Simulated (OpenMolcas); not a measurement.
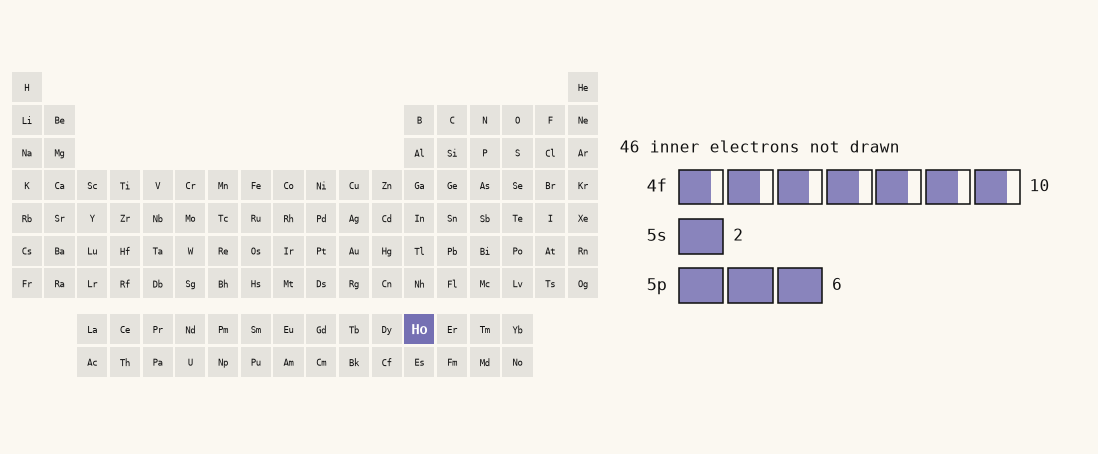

Left, the place of holmium in the periodic table; right, the outer shells of the leading configuration of the lowest level: a box for each of the 2l + 1 orbitals, shaded by the share of the shell that is filled, with the electron count at the right.

Ho³⁺: multiconfigurational calculation (part 1 of 2)

Ho³⁺, among 6 point charges of −1 e at 2.57 Å, octahedron (Oh), whose field is part of the energies. Computed at this level: state-averaged CASSCF, active space 10 electrons in the shell 4f, basis ANO-RCC-VDZP, DKH2 scalar Hamiltonian, spin-orbit coupling by RASSI with atomic mean-field integrals (OpenMolcas).

### The input
```
&GATEWAY
Coord
1

Ho 0.0 0.0 0.0
Basis=ANO-RCC-VDZP
Group=XYZ
NoMove
AngMom=0.0 0.0 0.0
AMFI
XField
3 Angstrom 0
2.570000 0.000000 0.000000 -1.000000
0.000000 2.570000 0.000000 -1.000000
0.000000 0.000000 2.570000 -1.000000
&SEWARD
&RASSCF
FileOrb=start.orb
Symmetry=1
Spin=5
nActEl=10 0 0
Inactive=15 12
Ras2=0 7
CIRoot=35 35 1
SDav=35
CIMx=300
Iter=120 100
PrWF=0.3
OrbListing=Nothing
MaxOrb=0
>>> COPY $Project.JobIph JOB001
&RASSCF
FileOrb=start.orb
Symmetry=1
Spin=3
nActEl=10 0 0
Inactive=15 12
Ras2=0 7
CIRoot=162 162 1
SDav=210
CIMx=300
Iter=120 100
PrWF=0.3
OrbListing=Nothing
MaxOrb=0
CIOnly
>>> COPY $Project.JobIph JOB002
&RASSCF
FileOrb=start.orb
Symmetry=1
Spin=1
nActEl=10 0 0
Inactive=15 12
Ras2=0 7
CIRoot=162 162 1
SDav=196
CIMx=300
Iter=120 100
PrWF=0.3
OrbListing=Nothing
MaxOrb=0
CIOnly
>>> COPY $Project.JobIph JOB003
&RASSI
NrOfJobIphs=3 30 106 31
1 2 3 4 5 6 7 8 9 10 11 12 13 14 15 16 17 18 19 20 21 22 23 24 25 26 27
28 29 30
1 2 3 4 5 6 7 8 9 10 11 12 13 14 15 16 17 18 19 20 21 22 23 24 25 26 27
28 29 30 31 32 33 34 35 36 37 38 39 40 41 42 43 44 45 46 47 48 49 50 51
52 53 54 55 56 57 58 59 60 61 62 63 64 65 66 67 68 69 70 71 72 73 74 75
76 77 78 79 80 81 82 83 84 85 86 87 88 89 90 91 92 93 94 95 96 97 98 99
100 101 102 103 104 105 106
1 2 3 4 5 6 7 8 9 10 11 12 13 14 15 16 17 18 19 20 21 22 23 24 25 26 27
28 29 30 31
IphNames
JOB001
JOB002
JOB003
EJob
SpinOrbit
DIPRint=1.0
SOCoupling=1000.0
Subsets=2
Property=9
'ANGMOM' 1 'ANGMOM' 2 'ANGMOM' 3 'MLTPL  1' 1 'MLTPL  1' 2 'MLTPL  1' 3
'AMFI' 1 'AMFI' 2 'AMFI' 3
SOProperty=3
'ANGMOM' 1 'ANGMOM' 2 'ANGMOM' 3
```

The file start.orb holds starting orbitals from an earlier step. A driver script formed the levels outside the program, from RASSI's spin-orbit matrix and the active-space energies, averaged over the components of each term or state.

Command:
```bash
OMP_NUM_THREADS=1 MOLCAS_MEM=2252 MOLCAS_PROJECT=a pymolcas a.inp > a.log  # once for each step of the input, in one work folder
```

### The program's output (extracts)
```
--- SEWARD ---
Basis set label: HO.ANO-RCC...7S6P4D2F1G.

      Electronic valence basis set:
      ------------------
      Associated Effective Charge  67.000000 au
      Associated Actual Charge     67.000000 au
      Nuclear Model: Point charge

      Shell  nPrim  nBasis  Cartesian Spherical Contaminant
         s      25       7        X
         p      22       6        X
         d      15       4                 X
         f      11       2                 X
         g       4       1                 X
                  Relativistic Douglas-Kroll-Hess integrals:
                    - DKH order of Hamiltonian: 2
                    - DKH order of Properties : 0
                  Atomic mean-field integrals
--- RASSCF ---
Wave function specifications:
      -----------------------------

      Number of closed shell electrons          54
      Number of electrons in active shells      10
      Max number of holes in RAS1 space          0
      Max nr of electrons in RAS3 space          0
      Number of inactive orbitals               27
      Number of active orbitals                  7
      Number of secondary orbitals              34
      Spin quantum number                      2.0
      State symmetry                             1
Orbital specifications:
      -----------------------

      Symmetry species                           1   2
                                                ag  au
      Frozen orbitals                            0   0
      Inactive orbitals                         15  12
      Active orbitals                            0   7
      RAS1 orbitals                              0   0
      RAS2 orbitals                              0   7
      RAS3 orbitals                              0   0
      Secondary orbitals                        21  13
      Deleted orbitals                           0   0
      Number of basis functions                 36  32
      Number of CSFs                            35
      Number of root(s) required                35
      Iter CI   SX   CI       RASSCF       Energy    max ROT     max BLB   max BLB  Level Ln srch  Step   QN
          iter iter root      energy       change     param      element    value   shift minimum  type update
 Nr of preliminary CI iterations:   1
      Total energies have been shifted. Add               -12000.00 au
        1   1    7    0  -607.04543416    0.00E+00  -6.72E-02   16  29 2  3.16E-01*  0.00   0.00    SX    NO
        2   1    8    0  -607.08752012   -4.21E-02* -7.25E-02   14  27 2 -3.02E-01*  0.00   0.00    SX    NO
        3   1    7    0  -607.07745389    1.01E-02* -7.09E-02   16  29 2  3.28E-01*  0.00   0.00    SX    NO
        4   1    8    0  -607.08751023   -1.01E-02* -7.15E-02   14  27 2 -2.98E-01*  0.00   0.00    SX    NO
        5   1    7    0  -607.07631034    1.12E-02* -2.22E-02   14  27 2  3.31E-01*  0.00   0.49    LS   YES
        6   1    7    0  -607.17192956   -9.56E-02*  2.56E-02   14  27 2  1.27E-01*  0.00   1.64    SX   YES
        7   1    8    0  -607.17845702   -6.53E-03*  2.09E-02   14  27 2 -9.69E-02*  0.00   0.56    SX   YES
        8   1    7    0  -607.18088455   -2.43E-03* -1.85E-02   14  27 2  8.65E-02*  0.00   0.53    SX   YES
        9   1    7    0  -607.18263874   -1.75E-03*  1.67E-02   14  27 2 -7.51E-02*  0.00   0.53    SX   YES
       10   1    7    0  -607.18347841   -8.40E-04* -1.54E-02   14  27 2  7.08E-02*  0.00   0.52    SX   YES
        ...
       26   1    7    0  -607.18638982    6.94E-06*  7.64E-03   14  27 2  4.74E-02*  0.00   0.50    SX   YES
       27   1    7    0  -607.18836478   -1.97E-03*  2.25E-03   14  27 2 -1.97E-02*  0.00   0.70    QN   YES
       28   1    5    0  -607.18878336   -4.19E-04*  1.12E-05   12  25 2  7.30E-05   0.00   1.00    QN   YES
       29   1    4    0  -607.18878336   -4.70E-09  -1.44E-06   12  25 2  7.06E-06   0.00   1.12    QN   YES
      Convergence after 29 iterations
       30   1    4    0  -607.18878336   -8.73E-11  -1.44E-06   16  22 2 -2.80E-07   0.00   1.12    QN   YES
      Natural orbitals and occupation numbers for root  1
      sym 2:   1.162922   1.000000   1.837078   1.162922   1.837078   1.162922   1.837078
      Natural orbitals and occupation numbers for root  2
      sym 2:   1.078416   1.698921   1.671283   1.518670   1.294759   1.324232   1.413719
      Natural orbitals and occupation numbers for root  3
      sym 2:   1.234593   1.709055   1.722137   1.146095   1.611437   1.362866   1.213817
::    RASSCF root number  1 Total energy: -12607.26998055
::    RASSCF root number  2 Total energy: -12607.26996629
::    RASSCF root number  3 Total energy: -12607.26996629
::    RASSCF root number  4 Total energy: -12607.26996629
::    RASSCF root number  5 Total energy: -12607.26995941
::    RASSCF root number  6 Total energy: -12607.26995941
::    RASSCF root number  7 Total energy: -12607.26961245
::    RASSCF root number  8 Total energy: -12607.26961245
::    RASSCF root number  9 Total energy: -12607.26961245
::    RASSCF root number 10 Total energy: -12607.26957630
::    RASSCF root number 11 Total energy: -12607.26957630
::    RASSCF root number 12 Total energy: -12607.26957630
::    RASSCF root number 13 Total energy: -12607.26952223
::    RASSCF root number 14 Total energy: -12607.18897933
::    RASSCF root number 15 Total energy: -12607.18897933
::    RASSCF root number 16 Total energy: -12607.18897933
::    RASSCF root number 17 Total energy: -12607.18878939
::    RASSCF root number 18 Total energy: -12607.18870659
::    RASSCF root number 19 Total energy: -12607.18870659
::    RASSCF root number 20 Total energy: -12607.18870659
::    RASSCF root number 21 Total energy: -12607.18843877
::    RASSCF root number 22 Total energy: -12607.14302412
::    RASSCF root number 23 Total energy: -12607.14302412
::    RASSCF root number 24 Total energy: -12607.14302412
::    RASSCF root number 25 Total energy: -12607.14247439
::    RASSCF root number 26 Total energy: -12607.14247439
::    RASSCF root number 27 Total energy: -12607.14222577
::    RASSCF root number 28 Total energy: -12607.14222577
::    RASSCF root number 29 Total energy: -12607.14222577
::    RASSCF root number 30 Total energy: -12607.14187547
--- RASSCF ---
Wave function specifications:
      -----------------------------

      Number of closed shell electrons          54
      Number of electrons in active shells      10
      Max number of holes in RAS1 space          0
      Max nr of electrons in RAS3 space          0
      Number of inactive orbitals               27
      Number of active orbitals                  7
      Number of secondary orbitals              34
      Spin quantum number                      1.0
      State symmetry                             1
Orbital specifications:
      -----------------------

      Symmetry species                           1   2
                                                ag  au
      Frozen orbitals                            0   0
      Inactive orbitals                         15  12
      Active orbitals                            0   7
      RAS1 orbitals                              0   0
      RAS2 orbitals                              0   7
      RAS3 orbitals                              0   0
      Secondary orbitals                        21  13
      Deleted orbitals                           0   0
      Number of basis functions                 36  32
      Number of CSFs                           210
      Number of root(s) required               162
      Iter CI   SX   CI       RASSCF       Energy    max ROT     max BLB   max BLB  Level Ln srch  Step   QN
          iter iter root      energy       change     param      element    value   shift minimum  type update
 Nr of preliminary CI iterations:   1
        1   1    0    0-12607.07875425    0.00E+00   0.00E+00   17  30 2 -9.73E-03*  0.00   0.00    SX    NO
      Natural orbitals and occupation numbers for root  1
      sym 2:   1.439380   1.433403   1.419989   1.427346   1.415292   1.434594   1.429995
      Natural orbitals and occupation numbers for root  2
      sym 2:   1.436140   1.433672   1.441463   1.426400   1.413141   1.429942   1.419243
      Natural orbitals and occupation numbers for root  3
      sym 2:   1.408743   1.432896   1.442438   1.408367   1.441487   1.437751   1.428317
::    RASSCF root number  1 Total energy: -12607.17334721
::    RASSCF root number  2 Total energy: -12607.17334721
::    RASSCF root number  3 Total energy: -12607.17334721
::    RASSCF root number  4 Total energy: -12607.17334718
::    RASSCF root number  5 Total energy: -12607.17334718
::    RASSCF root number  6 Total energy: -12607.17334718
::    RASSCF root number  7 Total energy: -12607.17329855
::    RASSCF root number  8 Total energy: -12607.17329478
::    RASSCF root number  9 Total energy: -12607.17329478
::    RASSCF root number 10 Total energy: -12607.17329478
::    RASSCF root number 11 Total energy: -12607.17329210
::    RASSCF root number 12 Total energy: -12607.17329210
::    RASSCF root number 13 Total energy: -12607.17328140
::    RASSCF root number 14 Total energy: -12607.17328140
::    RASSCF root number 15 Total energy: -12607.17328140
::    RASSCF root number 16 Total energy: -12607.14661627
::    RASSCF root number 17 Total energy: -12607.14661627
::    RASSCF root number 18 Total energy: -12607.14661627
::    RASSCF root number 19 Total energy: -12607.14654569
::    RASSCF root number 20 Total energy: -12607.14654569
::    RASSCF root number 21 Total energy: -12607.14654569
::    RASSCF root number 22 Total energy: -12607.14626487
::    RASSCF root number 23 Total energy: -12607.14626487
::    RASSCF root number 24 Total energy: -12607.14621293
::    RASSCF root number 25 Total energy: -12607.14621293
::    RASSCF root number 26 Total energy: -12607.14621293
::    RASSCF root number 27 Total energy: -12607.13625986
::    RASSCF root number 28 Total energy: -12607.13625986
::    RASSCF root number 29 Total energy: -12607.13625859
::    RASSCF root number 30 Total energy: -12607.13625859
--- RASSCF ---
Wave function specifications:
      -----------------------------

      Number of closed shell electrons          54
      Number of electrons in active shells      10
      Max number of holes in RAS1 space          0
      Max nr of electrons in RAS3 space          0
      Number of inactive orbitals               27
      Number of active orbitals                  7
      Number of secondary orbitals              34
      Spin quantum number                      0.0
      State symmetry                             1
Orbital specifications:
      -----------------------

      Symmetry species                           1   2
                                                ag  au
      Frozen orbitals                            0   0
      Inactive orbitals                         15  12
      Active orbitals                            0   7
      RAS1 orbitals                              0   0
      RAS2 orbitals                              0   7
      RAS3 orbitals                              0   0
      Secondary orbitals                        21  13
      Deleted orbitals                           0   0
      Number of basis functions                 36  32
      Number of CSFs                           196
      Number of root(s) required               162
      Iter CI   SX   CI       RASSCF       Energy    max ROT     max BLB   max BLB  Level Ln srch  Step   QN
          iter iter root      energy       change     param      element    value   shift minimum  type update
 Nr of preliminary CI iterations:   1
        1   1    0    0-12606.99714472    0.00E+00   0.00E+00   17  30 2 -1.69E-02*  0.00   0.00    SX    NO
      Natural orbitals and occupation numbers for root  1
      sym 2:   1.410643   1.114537   1.338065   1.288191   1.618176   1.693790   1.536597
      Natural orbitals and occupation numbers for root  2
      sym 2:   1.711091   1.125201   1.612594   1.448193   1.341084   1.518410   1.243428
      Natural orbitals and occupation numbers for root  3
      sym 2:   1.327016   1.063004   1.711241   1.323173   1.573270   1.407735   1.594559
::    RASSCF root number  1 Total energy: -12607.11440035
::    RASSCF root number  2 Total energy: -12607.11440035
::    RASSCF root number  3 Total energy: -12607.11440035
::    RASSCF root number  4 Total energy: -12607.11439754
::    RASSCF root number  5 Total energy: -12607.11439754
::    RASSCF root number  6 Total energy: -12607.11438064
::    RASSCF root number  7 Total energy: -12607.11438064
::    RASSCF root number  8 Total energy: -12607.11438064
::    RASSCF root number  9 Total energy: -12607.11435743
::    RASSCF root number 10 Total energy: -12607.11435743
::    RASSCF root number 11 Total energy: -12607.11435743
::    RASSCF root number 12 Total energy: -12607.11428367
::    RASSCF root number 13 Total energy: -12607.11426060
::    RASSCF root number 14 Total energy: -12607.11426060
::    RASSCF root number 15 Total energy: -12607.11426060
::    RASSCF root number 16 Total energy: -12607.11425381
::    RASSCF root number 17 Total energy: -12607.11425381
::    RASSCF root number 18 Total energy: -12607.09691916
::    RASSCF root number 19 Total energy: -12607.09691916
::    RASSCF root number 20 Total energy: -12607.09691916
::    RASSCF root number 21 Total energy: -12607.09649990
::    RASSCF root number 22 Total energy: -12607.09649990
::    RASSCF root number 23 Total energy: -12607.08373740
::    RASSCF root number 24 Total energy: -12607.08345741
::    RASSCF root number 25 Total energy: -12607.08345741
::    RASSCF root number 26 Total energy: -12607.08345741
::    RASSCF root number 27 Total energy: -12607.08325072
::    RASSCF root number 28 Total energy: -12607.08325072
::    RASSCF root number 29 Total energy: -12607.08273594
::    RASSCF root number 30 Total energy: -12607.08273594
```

(Continued in part 2.) Outcome of the run: converged.

Timing: the OpenMolcas run behind this needed 77 s (wall time) on one thread (processor not recorded).
